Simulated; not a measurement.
# MnPt3: which magnetic order is lowest, part 2 of 2

Aim: find out whether MnPt3 carries moments, and which collinear order costs least.

Plane-wave spin-polarised DFT; first run at PBE; each input names its own settings.

So far, largest site moment (μB): step 2 (run 1 (ferro +)) 3.76; step 3 (run 2 (antiferro q=(0,1/2,1/2) +−)) 3.74.

In doubt: couplings from runs with rigid moments are approximate, which bears on exchange couplings and what follows from them.

### Step 4. Order 3, typed as antiferro q=(1/2,1/2,1/2) +−

Level of this step: PBE; plane-wave spin-polarised DFT, collinear, default PAW files, self-consistent single point.

The density is converged from the given moments; the state reached depends on that start.

This order needs a doubled cell of 8 atoms.

This run holds the same structure in another cell (a 3.900 → 7.800 Å, b 7.800 → 5.515 Å, α 45.0 → 60.0°, β 90.0 → 45.0°, γ 90.0 → 45.0°).

The input, input.yaml:

```yaml
crystal:
  lattice:
    - [7.8, 0.0, 0.0]
    - [3.9, 3.9, 0.0]
    - [3.9, 0.0, 3.9]
  atoms:
    - { symbol: Mn, position: [0.0, 0.0, 0.0], spin: 3.5 }
    - { symbol: Mn, position: [0.5, 0.0, 0.0], spin: -3.5 }
    - { symbol: Pt, position: [0.5, 0.5, 0.5] }
    - { symbol: Pt, position: [0.0, 0.5, 0.5] }
    - { symbol: Pt, position: [0.0, 0.0, 0.5] }
    - { symbol: Pt, position: [0.5, 0.0, 0.5] }
    - { symbol: Pt, position: [0.0, 0.5, 0.0] }
    - { symbol: Pt, position: [0.5, 0.5, 0.0] }
magnetization:
  spin_polarized: true
kpoints:
  mp_grid: { grid: [6, 12, 12] }
hamiltonian:
  xc: pbe
scf:
  occupations: { method: fermi_dirac, width: 0.05 }
  lower_state_search: "off"
checkpoint:
  write: ground.run
  compress: false
  write_wavefunctions: false
  write_every: 100000
```

Started as:

```console
dft run input.yaml --threads 2 --pin off --max-ram 5120MiB --backend cpu --events-out ev --progress --plain --runs-dir out
```

Numbers of over 12 decimals in the logs are rounded to 6 here.

The program printed:

```text
[...]
Crystal: 8 atoms, lattice volume = 118.638 Å³
Basis set: ecut = 420 eV, 2277 PW (Γ)
Bands: 87, of which v1, the nominal top of the filled ones, is band 69 counted from 1 (68 counted from 0)
Symmetry: 48 space group operations
[...]
k-points: 44 of 864
[...]
Starting moments: Σ|m| = 7 μB on 2 of 8 sites
[...]
Free energy (F): -82938.140659 eV
[...]
Internal energy: -82938.057908 eV  (E = F + TS)
E sigma→0 (E₀):  -82938.099283 eV
Entropy (-TS):   -0.082751 eV (-10.344 meV/atom)
Fermi energy:    21.484509 eV
[...]
[key lines of the parts left out:]
SCF converged after 13 iterations
Magnetization: 0.0000 μB (69.0000 up, 69.0000 down)
```

The job ended after 26 s (2 threads of Arm Neoverse N1, shared host; peak memory 0.81 GiB).

Site moment by atom:

```
atom  site moment (μB)
 Mn1              3.72
 Mn2             -3.72
 Pt3              0.00
 Pt4              0.00
 Pt5              0.00
 Pt6              0.00
 Pt7              0.00
 Pt8              0.00
```

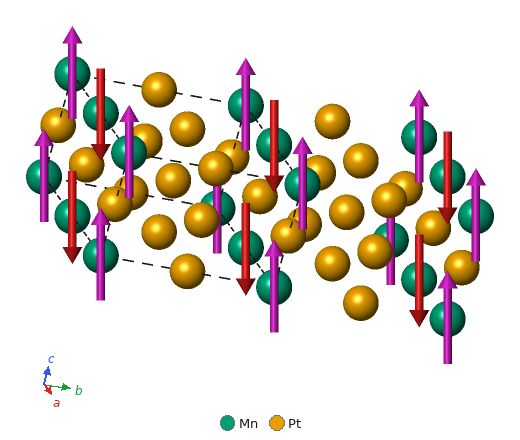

Site moment as arrows, the longest 3.72 μB. Up and down stand for the sign. Arrows give size and sign along the axis of quantisation, drawn up and down the page. The two directions have two colours. 1×2×1 cells are drawn. Some periodic images of atoms are drawn too.

The run ends antiferromagnetic, with moments up to 3.72 μB, 49.1 meV an atom above the first run in free energy.

### Step 5. Run 4 (antiferro q=(0,0,1/2) +−)

A self-consistent run from these starting moments shows which magnetic state they lead to.

The cell is doubled to 8 atoms to hold this order.

This run holds the same structure in another cell (a 7.800 → 3.900 Å, b 5.515 → 3.900 Å, c 5.515 → 7.800 Å, α 60.0 → 90.0°, β 45.0 → 90.0°, γ 45.0 → 90.0°).

input.yaml, the sections that differ from step 4:

```yaml
crystal:
  lattice:
    - [3.9, 0.0, 0.0]
    - [0.0, 3.9, 0.0]
    - [0.0, 0.0, 7.8]
  atoms:
    - { symbol: Mn, position: [0.0, 0.0, 0.0], spin: 3.5 }
    - { symbol: Mn, position: [0.0, 0.0, 0.5], spin: -3.5 }
    - { symbol: Pt, position: [0.0, 0.5, 0.25] }
    - { symbol: Pt, position: [0.0, 0.5, 0.75] }
    - { symbol: Pt, position: [0.5, 0.0, 0.25] }
    - { symbol: Pt, position: [0.5, 0.0, 0.75] }
    - { symbol: Pt, position: [0.5, 0.5, 0.0] }
    - { symbol: Pt, position: [0.5, 0.5, 0.5] }
kpoints:
  mp_grid: { grid: [12, 12, 6] }
# magnetization, hamiltonian, scf, checkpoint: as in step 4
```

The program printed:

```text
[...]
Crystal: 8 atoms, lattice volume = 118.638 Å³
Basis set: ecut = 420 eV, 2355 PW (Γ)
Bands: 87, of which v1, the nominal top of the filled ones, is band 69 counted from 1 (68 counted from 0)
Symmetry: 16 space group operations
[...]
k-points: 112 of 864
[...]
Starting moments: Σ|m| = 7 μB on 2 of 8 sites
[...]
Free energy (F): -82938.452137 eV
[...]
Internal energy: -82938.382616 eV  (E = F + TS)
E sigma→0 (E₀):  -82938.417376 eV
Entropy (-TS):   -0.069521 eV (-8.690 meV/atom)
Fermi energy:    21.489450 eV
[...]
[key lines of the parts left out:]
SCF converged after 13 iterations
Magnetization: 0.0000 μB (69.0000 up, 69.0000 down)
```

Run time: 75 s. Hardware: 2 threads; peak memory 1.3 GiB.

The run ends antiferromagnetic, with moments up to 3.74 μB, 10.1 meV an atom above the first run in free energy.

### Step 6. The states side by side

Lowest of the starts tried; no proof of the ground state. Ranking, by row:

```
                 typed order        final state  order kept  energy over the lowest (meV an atom)  energy (meV a magnetic atom)  largest moment (μB)  net moment (μB a cell)  atoms
                     ferro +      ferromagnetic         yes                                     0                             0                 3.76                   4.218      4
  antiferro q=(0,1/2,1/2) +-  antiferromagnetic         yes                                 7.666                         30.66                3.737                       0      8
    antiferro q=(0,0,1/2) +-  antiferromagnetic         yes                                 10.14                         40.56                3.741                       0      8
antiferro q=(1/2,1/2,1/2) +-  antiferromagnetic         yes                                 49.08                         196.3                3.722                       0      8
```

### Step 7. Do the couplings give these energies?

Couplings from a run on the lowest state (rigid moments), the nearest shells, then any above a tenth of the largest J:

```
 pair  distance (Å)  mean J (meV)  range within the shell (meV)
Mn–Mn          3.90          8.22                             0
Mn–Mn          5.52         -2.08                             0
Mn–Mn          6.75          1.93                             0
Mn–Mn          7.80        -0.985                             0
Mn–Mn          8.72        0.0512                             0
Mn–Mn          9.55         0.157                             0
```

With E = −Σ J e·e over ordered pairs, summed pair by pair out to 11.03 Å, the orders cost (meV a magnetic atom):

```
                 typed order  self-consistent  from the couplings
                     ferro +              0.0                 0.0
  antiferro q=(0,1/2,1/2) +-             30.7                39.2
    antiferro q=(0,0,1/2) +-             40.6                36.3
antiferro q=(1/2,1/2,1/2) +-            196.3               131.9
```

### Step 8. Results

```yaml
lowest_state_found: ferromagnetic (typed ferro +)
largest_site_moment_in_that_state: 3.76 μB
net_moment_a_cell_in_that_state: 4.22 μB
next_state: antiferromagnetic, 30.7 meV a magnetic atom higher
```

What this shows: Of the runs that finished, the ferromagnetic state from the start «ferro +» lies lowest, with moments up to 3.76 μB, 31 meV a magnetic atom below the next, an antiferromagnetic state. The moments on Mn change by no more than 1 % between the orders, so they keep their size. The couplings rank the orders otherwise than the self-consistent runs; why was not tested.

Caveats: Only free energies at a smearing of 0.05 eV are compared; with states at the Fermi level the differences shift at zero width. Only 4 distinct end states were reached, which is no proof of the ground state: further patterns and wavevectors are not in the ranking. The cell is a database entry; whether it is the phase that this substance takes at low temperature was not checked, so the results belong to this structure alone. The program's own search for lower states was off in the run that this rests on.

[Logs and program files are shortened in this print: banners, set-up blocks, solver, clock and traceback lines can be left out without a mark of their own.]

[Logs are printed without paths, hosts, clocks, repeated set-up lines and the standing remarks that a program may print on its own settings, such as how far it seeks lower states.]

[Hosts, paths, dates, database ids (printed as entryN), source tags and the programs' standing remarks are cut or masked in the printed files.]

[Where a cell is said to come from a database of computed structures, the database is the Materials Project.]
